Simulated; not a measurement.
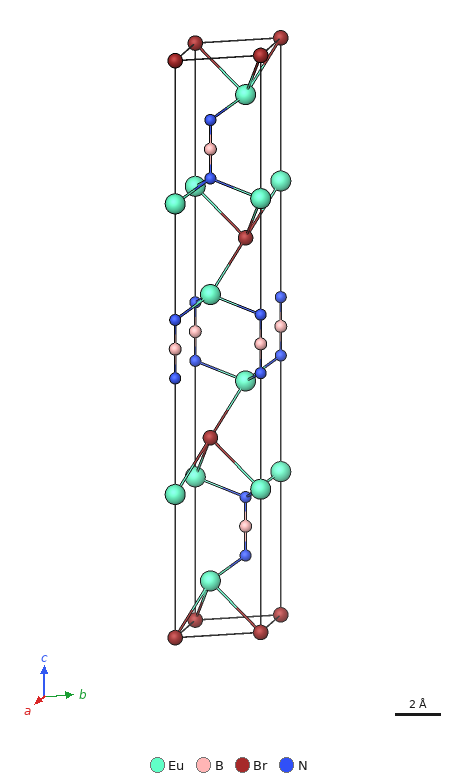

Fig. 1: The structure (ball-and-stick view of the cell 3 times as large as that of the calculation, set on its symmetry axes, seen slightly off an axis).

## Single-point calculation, with input and output: Eu2BBrN2

System: Eu2BBrN2 (6 atoms in the cell).
Method: DFT PBE, scalar-relativistic, plane waves, PAW; levels and slopes on a dense k mesh at the converged density, spin-polarised.

The structure derives from a Materials Project entry.

### The program's output
```
basis.fft_grid_basis auto: the FFT boxes are laid along the combinations [[1, 0, -1], [0, 1, -1], [0, 0, 1]] of the cell's own vectors, 4.060, 4.060 and 9.218 Å long. The dense box has 30×30×64 points. Along the cell's own vectors, as sized, it would have 64×64×64, 4.55 times as many. Of the 12 symmetry operations that the crystal satisfies within crystal.symmetry.tolerance (time reversal apart; of a slab, those that keep its plane) the dense box along the cell's own vectors carries 12, and the one as laid loses 8 of those. basis.fft_grid_basis: typed keeps the cell's own vectors: state it where this run's energies or levels are differenced outside the engine with another run's, or held beside a run that keeps those vectors.
Eu: projections on atomic orbitals take those of the free atom [Kr 4d10] 4f7 5s2 5p6 5d0 6s2, of charge +0.00 (hamiltonian.pseudopotentials.projection_atoms); the dataset's partial waves leave at most 1.0e-3 of an orbital's norm unspanned inside its sphere
Engine: dft, aarch64-unknown-linux-gnu
Pseudopotentials: kind: paw
Pseudopotential: Eu, paw, valence charge 17, recommended cutoff 420 eV (normal), Eu.paw
Pseudopotential: B, paw, valence charge 3, recommended cutoff 420 eV (normal), B.paw
Pseudopotential: Br, paw, valence charge 7, recommended cutoff 420 eV (normal), Br.paw
Pseudopotential: N, paw, valence charge 5, recommended cutoff 420 eV (normal), N.paw
Functional definition: PBE
  parameter kappa = 0.804
  parameter beta = 0.06672455060314922
  exchange = pbe_x(kappa = kappa, mu = beta*pi^2/3)
  correlation = pbe_c(beta = beta)
Crystal: 6 atoms, lattice volume = 127.240 Å³
Basis set: ecut = 420 eV, 2501 PW (Γ), FFT grids on a1−a3, a2−a3, a3, exchange–correlation on 60×60×128 points (8 copies of the dense FFT grid, shifted against one another)
Bands: 41, of which v1, the nominal top of the filled ones, is band 27 counted from 1 (26 counted from 0)
Symmetry: 12 space group operations
Space group: R-3m (ITA 166), of the structure as read, at distance tolerance 5.0e-5 Å
Magnetic group: BNS 166.97 (UNI 1327), of the structure as read, at distance tolerance 5.0e-5 Å
k-points: 189 of 1728
Non-local potential: Eu, projectors of the file, l = 0: 3, l = 1: 2, l = 2: 2, l = 3: 3
Non-local potential: B, projectors of the file, l = 0: 2, l = 1: 2, l = 2: 1
Non-local potential: Br, projectors of the file, l = 0: 2, l = 1: 2, l = 2: 2
Non-local potential: N, projectors of the file, l = 0: 2, l = 1: 2, l = 2: 1
PAW form: soft (Blöchl's): semilocal exchange-correlation on the pseudo side does not see the compensation charge
PAW one-centre angular grid: Eu, 590 points (default); XC on 64 Gauss nodes
PAW one-centre angular grid: B, 110 points (default); XC on 64 Gauss nodes
PAW one-centre angular grid: Br, 110 points (default); XC on 64 Gauss nodes
PAW one-centre angular grid: N, 110 points (default); XC on 64 Gauss nodes
Initial density: superposition of atomic densities (chi_scale 0.1, normalization cell, long waves kept (reshape's long-wave potential 0.41 eV rms))
Starting moments: Σ|m| = 14 μB on 2 of 6 sites
Initial wavefunctions: pseudopotential atomic-orbital guess
Functional: x = pbe(κ = 0.804, μ = 0.2195149727645171), c = pbe(β = 0.06672455060314922)
SCF iter   1: F=—  HF=-21254.465996 eV  |F-HF|=—  |Δ(HF+E_count)|=         —  Δρ=6.16e-2 (↑6.16e-2 ↓5.81e-2)  dr2=3.11e1  dr2_m=4.73e-1  M=13.422 μB ∫|m|=13.533 μB  β_m=0.30  ethr=3.10e-3  ⟨swp⟩=6.1  Hψ=63487  notcnv=0
Mixer restart at iter 1: flushing history
preconditioner: auto → Kerker (q_TF=auto, 2.365 Å⁻¹)  [metal: Δε(μ)=0.001 eV  Ē_g=12.665 eV  σ=0.050 eV  W_gap=0.02  n_scr=30 (ndim 8)  ℏωp=23.3 eV  f_vac=0.000  D(μ)=18.97/eV (n_scr^D=302)]
spin=Collinear: Kerker preconditioning applied to the charge; magnetization (m = ρ↑ − ρ↓) channel mixes plain (no charge-response kernel on spin).
SCF iter   2: F=—  HF=-21249.921935 eV  |F-HF|=—  |Δ(HF+E_count)|=    4.54e0  Δρ=3.76e-2 (↑3.76e-2 ↓3.27e-2)  dr2=1.38e1  dr2_m=3.21e-1  M=13.646 μB ∫|m|=13.740 μB  β_m=0.50  ethr=3.10e-3  ⟨swp⟩=3.0  Hψ=34966  notcnv=0  defer=854
SCF iter   3: F=—  HF=-21247.932841 eV  |F-HF|=—  |Δ(HF+E_count)|=    1.99e0  Δρ=1.74e-2 (↑1.74e-2 ↓1.20e-2)  dr2=2.55e0  dr2_m=7.42e-2  M=13.895 μB ∫|m|=14.002 μB  β_m=0.72  ethr=3.10e-3  ⟨swp⟩=4.1  Hψ=39281  notcnv=0  defer=828
SCF iter   4: F=—  HF=-21248.270823 eV  |F-HF|=—  |Δ(HF+E_count)|=   3.38e-1  Δρ=1.26e-2 (↑1.26e-2 ↓4.59e-3)  dr2=7.83e-1  dr2_m=3.15e-2  M=13.983 μB ∫|m|=14.155 μB  β_m=0.86  ethr=3.10e-3  ⟨swp⟩=4.7  Hψ=38972  notcnv=0  defer=829
SCF iter   5: F=—  HF=-21248.441348 eV  |F-HF|=—  |Δ(HF+E_count)|=   1.71e-1  Δρ=1.34e-2 (↑1.34e-2 ↓3.15e-3)  dr2=2.06e-1  dr2_m=5.46e-2  M=13.999 μB ∫|m|=14.178 μB  β_m=0.68  ethr=1.45e-3  ⟨swp⟩=5.5  Hψ=47470  notcnv=0  defer=1118
SCF iter   6: F=—  HF=-21248.335879 eV  |F-HF|=—  |Δ(HF+E_count)|=   1.05e-1  Δρ=2.87e-3 (↑2.87e-3 ↓2.22e-3)  dr2=5.92e-2  dr2_m=1.82e-3  M=14.000 μB ∫|m|=14.196 μB  β_m=0.84  ethr=3.81e-4  ⟨swp⟩=4.5  Hψ=32501  notcnv=0  defer=1084
SCF iter   7: F=—  HF=-21248.357320 eV  |F-HF|=—  |Δ(HF+E_count)|=   2.14e-2  Δρ=2.04e-3 (↑2.04e-3 ↓8.81e-4)  dr2=2.85e-2  dr2_m=7.16e-4  M=13.996 μB ∫|m|=14.175 μB  β_m=0.92  ethr=1.10e-4  ⟨swp⟩=3.9  Hψ=28763  notcnv=0  defer=1031
SCF iter   8: F=—  HF=-21248.352857 eV  |F-HF|=—  |Δ(HF+E_count)|=   4.46e-3  Δρ=8.10e-4 (↑8.10e-4 ↓3.98e-4)  dr2=6.17e-3  dr2_m=1.49e-4  M=13.996 μB ∫|m|=14.179 μB  β_m=0.96  ethr=5.28e-5  ⟨swp⟩=3.4  Hψ=26974  notcnv=0  defer=1030
SCF iter   9: F=—  HF=-21248.353283 eV  |F-HF|=—  |Δ(HF+E_count)|=   4.27e-4  Δρ=4.74e-4 (↑4.74e-4 ↓2.44e-4)  dr2=2.05e-3  dr2_m=5.50e-5  M=13.996 μB ∫|m|=14.179 μB  β_m=0.98  ethr=1.14e-5  ⟨swp⟩=2.2  Hψ=22959  notcnv=0  defer=1027
SCF iter  10: F=—  HF=-21248.353334 eV  |F-HF|=—  |Δ(HF+E_count)|=   5.06e-5  Δρ=1.14e-4 (↑1.14e-4 ↓1.05e-4)  dr2=1.73e-4  dr2_m=1.22e-6  M=13.996 μB ∫|m|=14.180 μB  β_m=0.99  ethr=3.80e-6  ⟨swp⟩=2.1  Hψ=27744  notcnv=0  defer=1026
SCF iter  11: F=—  HF=-21248.353400 eV  |F-HF|=—  |Δ(HF+E_count)|=   6.55e-5  Δρ=1.02e-4 (↑1.02e-4 ↓6.27e-5)  dr2=5.36e-5  dr2_m=1.80e-6  M=13.996 μB ∫|m|=14.180 μB  β_m=0.99  ethr=3.21e-7  ⟨swp⟩=2.2  Hψ=21224  notcnv=0  defer=1026
SCF iter  12: F=—  HF=-21248.355023 eV  |F-HF|=—  |Δ(HF+E_count)|=   1.62e-3  Δρ=3.60e-5 (↑3.60e-5 ↓3.33e-5)  dr2=1.08e-5  dr2_m=1.44e-8  M=13.996 μB ∫|m|=14.180 μB  β_m=1.00  ethr=9.93e-8  ⟨swp⟩=2.3  Hψ=24169  notcnv=0  defer=1026
SCF iter  13: F=—  HF=-21248.355024 eV  |F-HF|=—  |Δ(HF+E_count)|=   2.50e-7  Δρ=2.85e-5 (↑2.85e-5 ↓9.76e-6)  dr2=1.76e-6  dr2_m=2.26e-7  M=13.996 μB ∫|m|=14.180 μB  β_m=1.00  ethr=2.01e-8  ⟨swp⟩=2.0  Hψ=22341  notcnv=0  defer=1026
SCF iter  14: F=—  HF=-21248.355024 eV  |F-HF|=—  |Δ(HF+E_count)|=   8.97e-7  Δρ=5.60e-6 (↑5.60e-6 ↓4.95e-6)  dr2=3.64e-7  dr2_m=1.39e-9  M=13.996 μB ∫|m|=14.180 μB  β_m=1.00  ethr=3.25e-9  ⟨swp⟩=2.1  Hψ=24551  notcnv=0  defer=1026
SCF iter  15: F=—  HF=-21248.355025 eV  |F-HF|=—  |Δ(HF+E_count)|=   9.15e-8  Δρ=4.15e-6 (↑4.15e-6 ↓1.72e-6)  dr2=5.38e-8  dr2_m=4.04e-9  M=13.996 μB ∫|m|=14.180 μB  β_m=0.94  ethr=6.75e-10  ⟨swp⟩=2.4  Hψ=25524  notcnv=0  defer=1026
SCF iter  16: F=—  HF=-21248.355025 eV  |F-HF|=—  |Δ(HF+E_count)|=   7.53e-9  Δρ=2.21e-6 (↑2.21e-6 ↓4.26e-7)  dr2=5.66e-9  dr2_m=1.32e-9  M=13.996 μB ∫|m|=14.180 μB  β_m=0.97  ethr=9.96e-11  ⟨swp⟩=2.0  Hψ=25722  notcnv=0  defer=1026
SCF iter  17: F=—  HF=-21248.355025 eV  |F-HF|=—  |Δ(HF+E_count)|=   7.76e-9  Δρ=1.95e-7 (↑1.95e-7 ↓1.65e-7)  dr2=1.93e-10  dr2_m=3.06e-12  M=13.996 μB ∫|m|=14.180 μB  β_m=0.99  ethr=1.05e-11  ⟨swp⟩=2.0  Hψ=25716  notcnv=0  defer=1026
SCF iter  18: F=—  HF=-21248.355025 eV  |F-HF|=—  |Δ(HF+E_count)|=  3.57e-10  Δρ=1.35e-7 (↑1.35e-7 ↓6.31e-8)  dr2=6.20e-11  dr2_m=3.69e-12  M=13.996 μB ∫|m|=14.180 μB  β_m=0.99  ethr=1.00e-12  ⟨swp⟩=2.0  Hψ=19605  notcnv=0  defer=1026
SCF iter  19: F=—  HF=-21248.355025 eV  |F-HF|=—  |Δ(HF+E_count)|=  5.82e-11  Δρ=5.59e-8 (↑5.59e-8 ↓2.48e-8)  dr2=1.08e-11  dr2_m=6.82e-13  M=13.996 μB ∫|m|=14.180 μB  β_m=1.00  ethr=1.00e-12  ⟨swp⟩=1.8  Hψ=19216  notcnv=0  defer=1026
SCF iter  20: F=-21248.355025 eV  HF=-21248.355025 eV  |F-HF|=3.64e-12  |Δ(HF+E_count)|=  3.64e-12  Δρ=3.30e-8 (↑3.30e-8 ↓1.04e-8)  dr2=2.74e-12  dr2_m=2.81e-13  M=13.996 μB ∫|m|=14.180 μB  ethr=1.00e-12  ⟨swp⟩=16.3  Hψ=104019  notcnv=0
SCF 1 converged in 20 iterations: F = -21248.355025 eV  dr2 = 2.74e-12
  greatest PAW one-centre occupation: 1.000 electrons in one spin orbital (limit 2), on the Eu atom at site 1 (counted from 0), in its partial waves of l = 0
```

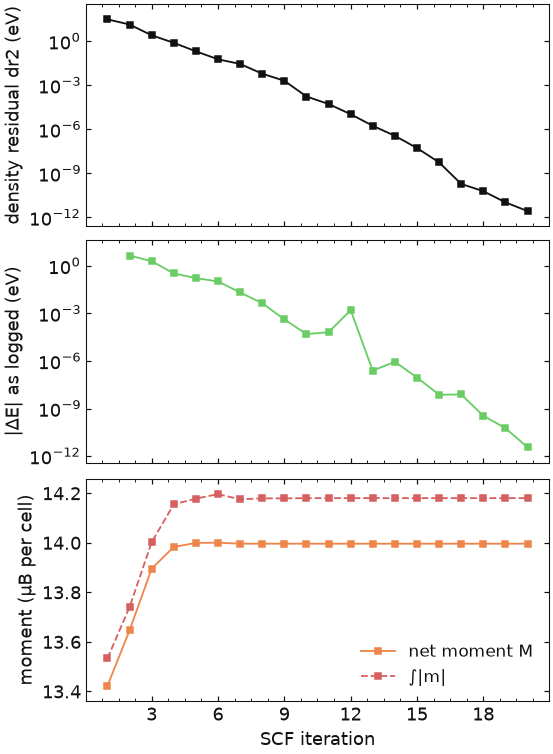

Fig. 2: Convergence of the self-consistent field: density residual dr2, size of the energy change and magnetic moment against the SCF iteration. The residual falls at every step. The net moment goes from 13.4 to 14.0 μB per cell.

```
NSCF: frozen V_eff on 580 k-points
SCF converged after 20 iterations
Magnetization: 13.9957 μB (33.9978 up, 20.0022 down)
Absolute magnetization: 14.1798 μB (∫|ρ↑−ρ↓|, with the PAW one-centre terms)
Spin contamination: 0.0157 ħ² per cell (⟨S²⟩ above its minimum at these occupations)
Per-site moments (μB) at R_I (Å): [(6.643240372131283, 1.0250160206496755), (6.643240372131281, 1.0250160206496755), (0.0006888802534341892, 0.5587002488073609), (-0.001366262029394906, 1.3481717596225555), (-0.024538810415782736, 0.5587002488073609), (-0.024538810415782673, 0.5587002488073609)]
Free energy (F): -21248.355025 eV
Harris-Foulkes:  -21248.355025 eV  (|F-HF|=3.64e-12)
Internal energy: -21248.354305 eV  (E = F + TS)
E sigma→0 (E₀):  -21248.354665 eV
Entropy (-TS):   -0.000720 eV (-0.120 meV/atom)
Fermi energy:    9.607373 eV
--- Per-component energies (eV) ---
  E_band       = -65.298048
  E_kinetic    = 1147.149502
  E_local      = -5190.109053  (includes V_loc(G=0)·N_el)
  E_nonlocal   = 1124.786433
  E_hartree    = 2026.709976
  E_xc         = -772.421940
  E_vxc        = -701.384947  (∫ρ·V_xc dr)
  E_paw        = -15357.595379  (= ΣΔE_a)
  E_vpaw       = -499.160190  (= ΣTr[D̂ρ^β])
  E_aug_tail   = 0.000188  (compensation charges beyond the density's cutoff)
  E_ewald      = -4226.874032
  E_smearing   = -0.000720  (= −TS)
  E_closure    = 0.000000  (closes the sum)
  Σ components = -21248.355025   (vs F -21248.355025, Δ=0.00e0)
--- Forces (eV/Å), atoms counted from 1 ---
  atom   1  Eu    -0.00000000     0.00000000    -0.04730410
  atom   2  Eu     0.00000000    -0.00000000     0.04730410
  atom   3  B      0.00000000     0.00000000     0.00000000
  atom   4  Br    -0.00000000     0.00000000     0.00000000
  atom   5  N     -0.00000000     0.00000000     0.08236499
  atom   6  N      0.00000000    -0.00000000    -0.08236499
  max |Σ_I F_I| component: 1.07e-30 eV/Å
--- Stress (GPa, compression-positive) ---
       -0.639864       0.000000      -0.000000
        0.000000      -0.639864      -0.000000
       -0.000000      -0.000000      -0.461975
  P = ⅓ Tr σ = -0.5806 GPa (-5.806 kbar)
--- Band table (eV; the first three rows and the last of 378) ---
  k-point 0 ↑: bands = ["-31.9262", "-31.9252", "-11.0870", "-10.9572", "-10.6301", "-10.6301", "-10.6299", "-10.6299", "-7.7760", "-6.6440", "-6.1499", "2.8689", "2.9937", "4.3255", "4.3255", "4.5849", "5.0329", "5.0329", "6.0361", "6.0361", "8.8110", "9.2738", "9.3045", "9.3385", "9.3385", "9.3722", "9.3722", "9.3751", "9.3751", "9.4256", "9.4436", "9.4439", "9.4651", "9.4651", "9.4971", "11.1727", "11.8531", "11.8531", "11.9787", "11.9787", "12.4818"]
  k-point 1 ↑: bands = ["-31.9251", "-31.9242", "-11.0765", "-10.9540", "-10.6678", "-10.6620", "-10.6354", "-10.6350", "-7.7537", "-6.6318", "-6.1273", "2.8906", "3.0426", "4.3008", "4.3410", "4.5468", "4.8356", "4.9972", "6.0715", "6.0741", "8.9334", "9.2757", "9.3066", "9.3330", "9.3367", "9.3642", "9.3643", "9.3744", "9.3775", "9.4309", "9.4389", "9.4438", "9.4521", "9.4687", "9.6447", "11.1976", "11.6321", "11.8764", "11.9375", "12.0599", "12.4635"]
  k-point 2 ↑: bands = ["-31.9221", "-31.9213", "-11.0488", "-10.9475", "-10.7651", "-10.7445", "-10.6498", "-10.6490", "-7.7014", "-6.5941", "-6.0701", "2.9661", "3.1487", "4.2498", "4.3635", "4.3808", "4.5014", "4.9043", "6.1209", "6.1785", "9.1157", "9.2784", "9.3091", "9.3264", "9.3302", "9.3521", "9.3594", "9.3782", "9.3798", "9.4137", "9.4242", "9.4581", "9.4745", "9.4753", "10.0060", "11.0073", "11.3118", "11.9344", "12.0102", "12.3164", "12.3428"]
  k-point 188 ↓: bands = ["-28.8399", "-28.8397", "-9.0643", "-8.9275", "-8.3051", "-8.3051", "-8.3046", "-8.3046", "-7.5786", "-6.4933", "-5.9697", "2.6587", "3.9468", "4.0531", "4.5677", "4.5677", "4.8098", "4.8098", "6.3473", "6.3473", "10.2385", "10.8214", "11.5795", "12.2256", "12.2256", "13.0174", "13.2221", "13.2221", "13.2289", "13.2289", "13.7597", "13.7800", "13.9124", "13.9124", "13.9612", "13.9612", "14.1433", "14.1433", "14.2288", "14.2288", "14.3942"]
--- Löwdin populations: 6 sites ---
  site symbol       q [e]    m [muB]
     0     Eu     16.4618     7.0244
     1     Eu     16.4618     7.0244
     2      B      2.8445     0.0279
     3     Br      7.0427    -0.0126
     4      N      5.5340    -0.0431
     5      N      5.5340    -0.0431
  spilling = 0.002243 (of n_electrons = 54.000000)
--- Fermi surface from the table of eigenstates, both spin states counted (twice the sheets' area in a run without spin) ---
  How far the three rows differ hints at the mesh's error and does not bound it.
  reading                E - E_F (eV)   area (Å⁻²)  resistivity times mean free path along x, y, z (Ω·m²), under one mean free path over the surface
  by tetrahedra          not read: the table's bands end at the surface's level or under it (raise output.eigenstates.top_band)
  by the states' slopes  not read: the table lacks a row of a band that the level cuts (widen output.eigenstates.e_range, raise output.eigenstates.top_band)
  on every second point  not read: the table's bands end at the surface's level or under it (raise output.eigenstates.top_band)
```

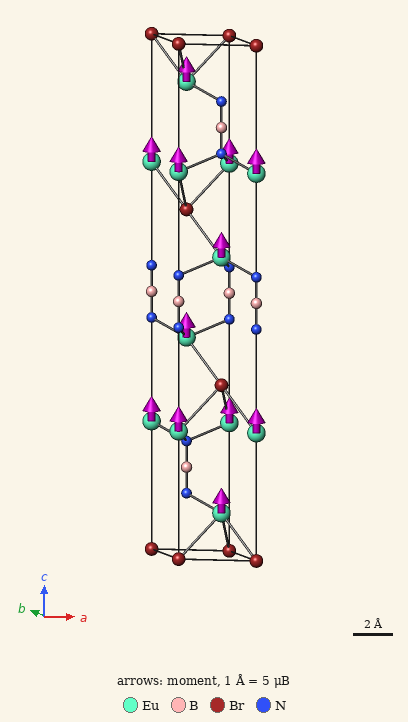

Fig. 3: Magnetic moments of the sites as pink arrows (ball-and-stick view of the cell 3 times as large as that of the calculation, set on its symmetry axes, seen slightly off an axis); small moments hardly show. The run is collinear, so the axis drawn is arbitrary. Site moments: Eu1, Eu2 (6.64 μB). They are counted near the atoms and needn't add up to the moment of the cell. Atoms are counted from 1 in the order of the input.

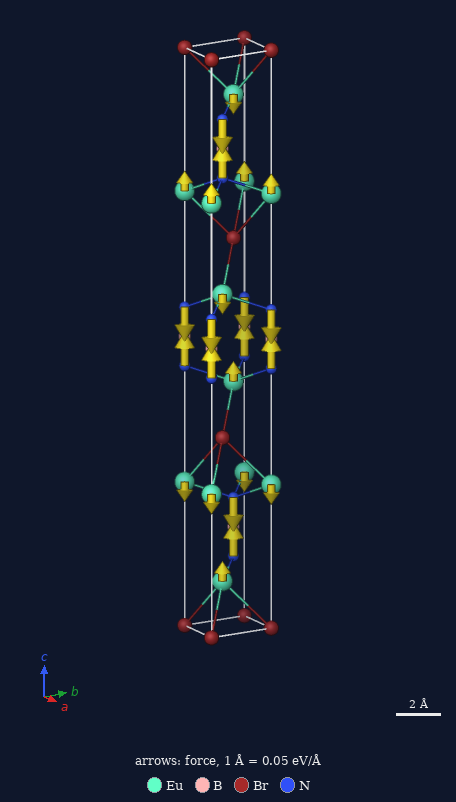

Fig. 4: Forces on the atoms as yellow arrows (ball-and-stick view of the cell 3 times as large as that of the calculation, set on its symmetry axes, seen slightly off an axis). The largest act on N5, N6 (0.08 eV/Å); Eu1, Eu2 (0.05 eV/Å). Atoms are counted from 1 in the order of the input and aren't labelled in the picture. The geometry is not a stationary point of this energy.

This output came from the following input.

### Input file
```yaml
crystal:
  lattice:
    - [2.02977212, 1.17188948, 8.91538208]
    - [-2.02977212, 1.17188948, 8.91538208]
    - [0.0, -2.34377896, 8.91538208]
  atoms:
    - { symbol: Eu, position: [0.248169, 0.248169, 0.248169], spin: 7.0 }
    - { symbol: Eu, position: [0.751831, 0.751831, 0.751831], spin: 7.0 }
    - { symbol: B, position: [0.5, 0.5, 0.5] }
    - { symbol: Br, position: [0.0, 0.0, 0.0] }
    - { symbol: "N", position: [0.44936, 0.44936, 0.44936] }
    - { symbol: "N", position: [0.55064, 0.55064, 0.55064] }
basis:
  ecutwfc: 420
kpoints:
  mp_grid: { grid: [12, 12, 12] }
hamiltonian:
  xc: pbe
  pseudopotentials: { kind: paw }
scf:
  occupations: { method: gaussian, width: 0.05 }
output:
  forces: true
  eigenvalues: true
  eigenstates:
    nscf_kmesh: { grid: [18, 18, 18] }
    top_band: c6
    de_dk: true
    localisation: true
  stress: true
  populations: true
checkpoint:
  write: ck
  compress: false
  write_wavefunctions: false
  write_every: 100000
magnetization:
  spin_polarized: true
```

Launched with:
```bash
dft run input.yaml --threads 2 --pin off --max-ram 5120MiB --backend cpu --events-out ev --progress --plain --runs-dir out
```

### Summary

```tsv
quantity	value
outcome	converged
space group (tolerance 0.01 Å)	R-3m (166)
electrons treated	54
free energy	−21248.3550 eV
Fermi energy	9.607 eV
net moment of the cell	14.00 μB
integrated absolute moment	14.18 μB
pressure	−0.58 GPa
largest force (length of the vector)	0.082 eV/Å
hardware	2 threads of Arm Neoverse N1, 98 GiB of memory available, shared host
wall time	8.2 min (CPU time 15 min)
peak memory	2.1 GiB
```
